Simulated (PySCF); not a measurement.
**wB97X/cc-pVTZ run of SiS (SMILES [Si-]#[S+])**

What is the vertical ionisation energy of SiS at wB97X/cc-pVTZ? The job is set up through a Python script.

The results are computed with PySCF 2.14.0.

6 further runs of the same task are left out: 6 set aside as unsound or not needed.

**The experiment to reproduce.**

NIST CCCBDB quotes, for the gas: dipole moment 1.73 D.

The runs below are set against these values where they give the same quantity.

## 1. The molecule

SiS has 2 atoms, charge 0, and is taken as a singlet. As SMILES, `[Si-]#[S+]`. Geometry: the measured bond length.

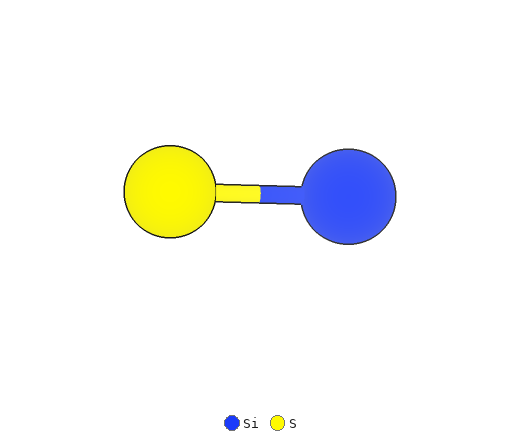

The structure, seen from a chosen angle (silicon blue, sulfur yellow).

## 2. A single-point energy at wB97X/cc-pVTZ

Input file run.py:

```python
# silylene, thioxo-
from pyscf import gto, dft

molecule = gto.Mole()
molecule.atom = [
    ('Si', (0.000000, 0.000000, 0.000000)),
    ('S', (0.000000, 0.000000, 1.929321)),
]
molecule.spin = 0
molecule.max_memory = 1860
molecule.basis = 'cc-pvtz'
molecule.charge = 0
molecule.verbose = 3
molecule.build()

ks = dft.RKS(molecule)
ks.xc = 'wb97x'
ks.conv_tol = 1e-10
ks.grids.level = 5
ks.kernel()
if not ks.converged:
    ks = ks.newton().run(ks.mo_coeff, ks.mo_occ)

e_final = ks.e_tot
print('E(%s) = %.9f' % ('WB97X', e_final))
```

On the command line:

```console
$ OMP_NUM_THREADS=1 python run.py
```

Log:

```text
converged SCF energy = -687.704141191441
E(WB97X) = -687.704141191
```

Wall time 6.6 s (1 thread of Arm Neoverse V2, shared host); peak memory 0.32 GiB.

## 3. The doublet cation, same level

Input file calc.py:

```python
from pyscf import gto, dft

system = gto.M(
    atom='''
Si     0.000000     0.000000     0.000000
S      0.000000     0.000000     1.929321
''',
    basis='cc-pvtz',
    verbose=4,
    spin=1,
    charge=1,
    max_memory=1860,
)

mf = dft.UKS(system, xc='wb97x')
mf.grids.level = 5
mf.conv_tol = 1e-10
mf.kernel()
if not mf.converged:
    mf = mf.newton().run(mf.mo_coeff, mf.mo_occ)

etot = mf.e_tot
print('E = %.10f Eh' % etot)
```

On the command line:

```console
$ OMP_NUM_THREADS=1 python calc.py
```

Log:

```text
PySCF version 2.14.0

[INPUT] num. atoms = 2
[INPUT] num. electrons = 29
[INPUT] charge = 1
[INPUT] spin (= nelec alpha-beta = 2S) = 1
[INPUT] symmetry False subgroup None
[INPUT] Mole.unit = angstrom
[INPUT] Symbol           X                Y                Z      unit          X                Y                Z       unit  Magmom
[INPUT]  1 Si     0.000000000000   0.000000000000   0.000000000000 AA    0.000000000000   0.000000000000   0.000000000000 Bohr   0.0
[INPUT]  2 S      0.000000000000   0.000000000000   1.929321000000 AA    0.000000000000   0.000000000000   3.645888296372 Bohr   0.0

nuclear repulsion = 61.4390737705545
number of shells = 18
number of NR pGTOs = 118
number of NR cGTOs = 68
basis = cc-pvtz
ecp = {}

******** <class 'pyscf.dft.uks.UKS'> ********
method = UKS
initial guess = minao
damping factor = 0
level_shift factor = 0
DIIS = <class 'pyscf.scf.diis.CDIIS'>
diis_start_cycle = 1
diis_space = 8
diis_damp = 0
SCF conv_tol = 1e-10
SCF conv_tol_grad = None
SCF max_cycles = 50
direct_scf = True
direct_scf_tol = 1e-13
number electrons alpha = 15  beta = 14
XC library pyscf.dft.libxc version 7.0.0
    S. Lehtola, C. Steigemann, M. J.T. Oliveira, and M. A.L. Marques.,  SoftwareX 7, 1–5 (2018)
XC functionals = wb97x
radial grids:
    Treutler-Ahlrichs [JCP 102, 346 (1995); DOI:10.1063/1.469408] (M4) radial grids

becke partition: Becke, JCP 88, 2547 (1988); DOI:10.1063/1.454033
pruning grids: <function nwchem_prune>
grids dens level: 5
symmetrized grids: False
atomic radii adjust function: <function treutler_atomic_radii_adjust>
small_rho_cutoff = 0
Set gradient conv threshold to 1e-05
tot grids = 86600
init E= -687.673095534349
[... the frontier-level lines of each cycle are left out ...]


cycle= 1 E= -687.222716484576  delta_E= 0.45  |g|= 0.315  |ddm|= 0.911
cycle= 2 E= -687.19684762957  delta_E= 0.0259  |g|= 0.432  |ddm|= 0.65
cycle= 3 E= -687.316347714277  delta_E= -0.12  |g|= 0.0418  |ddm|= 0.298
cycle= 4 E= -687.317412204371  delta_E= -0.00106  |g|= 0.0135  |ddm|= 0.0537
cycle= 5 E= -687.317616259709  delta_E= -0.000204  |g|= 0.00356  |ddm|= 0.0252
cycle= 6 E= -687.317638531185  delta_E= -2.23e-05  |g|= 0.00118  |ddm|= 0.0075
cycle= 7 E= -687.317642861669  delta_E= -4.33e-06  |g|= 0.000692  |ddm|= 0.00257
cycle= 8 E= -687.317645393609  delta_E= -2.53e-06  |g|= 0.000483  |ddm|= 0.00207
cycle= 9 E= -687.317647728039  delta_E= -2.33e-06  |g|= 0.000204  |ddm|= 0.00323
cycle= 10 E= -687.31764811778  delta_E= -3.9e-07  |g|= 4.27e-05  |ddm|= 0.00174
cycle= 11 E= -687.317648125867  delta_E= -8.09e-09  |g|= 1.61e-05  |ddm|= 0.000172
cycle= 12 E= -687.31764812711  delta_E= -1.24e-09  |g|= 8.57e-06  |ddm|= 5.1e-05
cycle= 13 E= -687.317648127443  delta_E= -3.33e-10  |g|= 4.52e-06  |ddm|= 3.08e-05
cycle= 14 E= -687.317648127498  delta_E= -5.53e-11  |g|= 1.17e-06  |ddm|= 1.3e-05
Extra cycle  E= -687.317648127503  delta_E= -4.43e-12  |g|= 6.71e-07  |ddm|= 2.46e-06
converged SCF energy = -687.317648127503  <S^2> = 0.76105167  2S+1 = 2.0110213
E = -687.3176481275 Eh
```

It took 12 s on 1 thread of Arm Neoverse V2, shared host; peak memory 0.33 GiB.

## 4. What came out

At wB97X/cc-pVTZ:

| quantity | value |
| --- | --- |
| singlet SiS: total energy | -687.70414 Eh |
| singlet SiS: dipole moment | 1.95 D |
| singlet SiS: HOMO energy | -10.33 eV |
| singlet SiS: LUMO energy | -0.29 eV |
| singlet SiS: HOMO–LUMO gap | 10.04 eV |
| doublet cation: total energy | -687.31765 Eh |
| doublet cation: HOMO energy (highest over α and β) | -17.47 eV |
| doublet cation: LUMO energy (lowest over α and β) | -10.82 eV |
| doublet cation: ⟨S²⟩ | 0.761 |
| vertical ionisation energy (to the doublet cation) | 10.517 eV |

**Reading.** Removing an electron at fixed nuclei costs 10.52 eV (1015 kJ/mol). −ε(HOMO) before ionisation, 10.33 eV, is 0.19 eV below this ionisation energy. At wB97X/cc-pVTZ: Experiment gives 1.73 D for the dipole moment (NIST CCCBDB), so the computed value is 0.22 D (13 %) too high.
